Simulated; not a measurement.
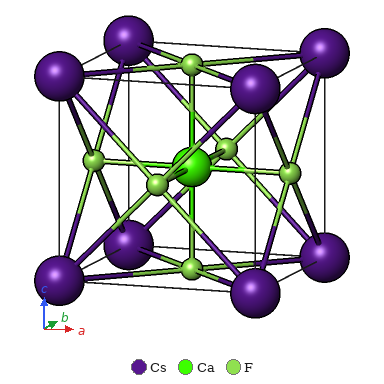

System: CsCaF₃, space group Pm-3m (No. 221). The picture shows the cell.

Structure:
```
CELL_PARAMETERS angstrom
4.51609 0.00000 0.00000
0.00000 4.51609 0.00000
0.00000 0.00000 4.51609
ATOMIC_POSITIONS crystal
Cs 0.00000 0.00000 0.00000
Ca 0.50000 0.50000 0.50000
F 0.00000 0.50000 0.50000
F 0.50000 0.00000 0.50000
F 0.50000 0.50000 0.00000
```

Method: Born effective charges by linear response at the zone centre, in units of the proton charge, Cartesian axes of the given cell; DFT, r2SCAN, plane waves, PAW. Level: r2SCAN, no spin polarisation.

```tsv
setting	value
periodic directions	3
potentials	PAW
wave cutoff	500 eV
k mesh	6×6×6
```

Predict the mean Born effective charge of each atom. The cases: Cs; Ca; F 1; F 2; F 3.

The largest in size is that of Ca, 2.40 e, and the charges add up to 0.00 e. F 1, F 2 and F 3 are equally anisotropic; for F 1: its diagonal components run from −1.55 to −1.08 e. The Born charge xx, in e, is 1.320 for Cs, 2.403 for Ca, −1.555 for F 1, −1.084 for F 2 and −1.084 for F 3. The Born charge zz, in e, is 1.320 for Cs, 2.403 for Ca, −1.084 for F 1, −1.084 for F 2 and −1.555 for F 3.

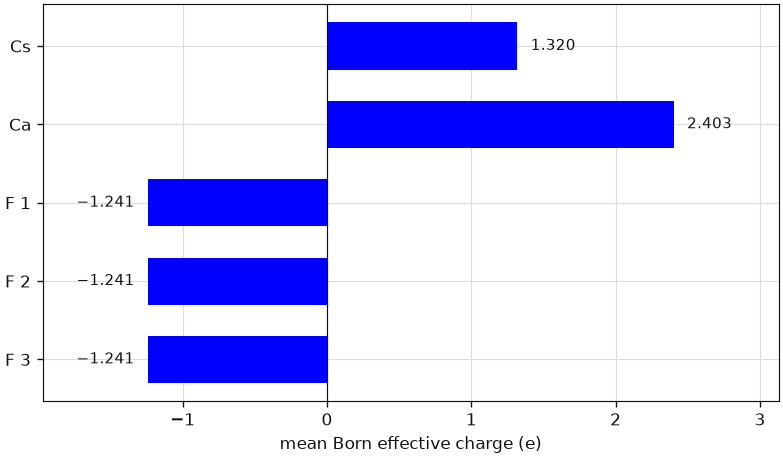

Timing: the run behind this (5 atoms in its input) took 19 s on 4 threads of Arm Neoverse V2, with a peak memory of 1.3 GiB. Command: `dft run input.yaml --threads 4 --pin off --max-ram 5529MiB --backend cpu --events-out ev --progress --plain --runs-dir out`. The host was shared, so the time is rough. The program was a development build.
